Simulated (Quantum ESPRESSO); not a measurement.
# NaHO: zone-centre modes as displacements

NaHO in the trigonal space group R3m. Drawn are three of the zone-centre modes. The arrows give direction and relative size of each atom's displacement. Modes computed with PBEsol in Quantum ESPRESSO, at the computed lattice constants.

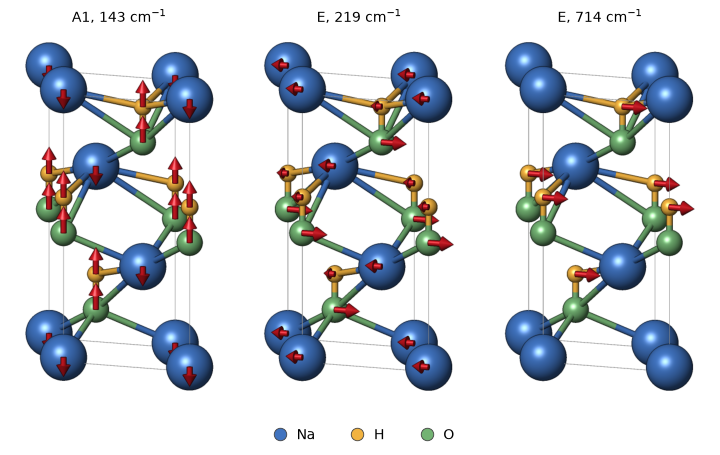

- The A1 mode at 143 cm⁻¹: O has 54 % of the kinetic energy. It absorbs infrared light.
- The E mode at 219 cm⁻¹ is twofold, so the motion can also point elsewhere; in it O has 60 % of the kinetic energy. It absorbs infrared light.
- The E mode at 714 cm⁻¹ is twofold, so the motion can also point elsewhere; in it H has 97 % of the kinetic energy. It absorbs infrared light.
- For polar vibrations these are the transverse frequencies; the longitudinal partner, which the crystal's own electric field lifts, lies higher.

Whether NaHO takes this structure at room conditions isn't tested here.

Measured cost of this study's runs, whether or not they are used above (PBEsol, NaHO, 3 atoms, k-mesh 9×9×9, cutoff 45 Ry), on shared hosts:

| program | run | hardware | wall time |
| --- | --- | --- | --- |
| Quantum ESPRESSO's pw.x | SCF | 4 MPI ranks of AMD EPYC 9R45 (Zen 5) | 3.2 s |
| Quantum ESPRESSO's ph.x | phonons by linear response | 4 MPI ranks of AMD EPYC 9R45 (Zen 5) | 48 s |
| Quantum ESPRESSO's dynmat.x | zone-centre modes, IR and Raman | 1 thread of AMD EPYC 9R45 (Zen 5) | 0.71 s |

Each time is that of one step. Some steps read the files of earlier runs, which need not all be listed here.

[This study's Quantum ESPRESSO runs used version 7.5.]
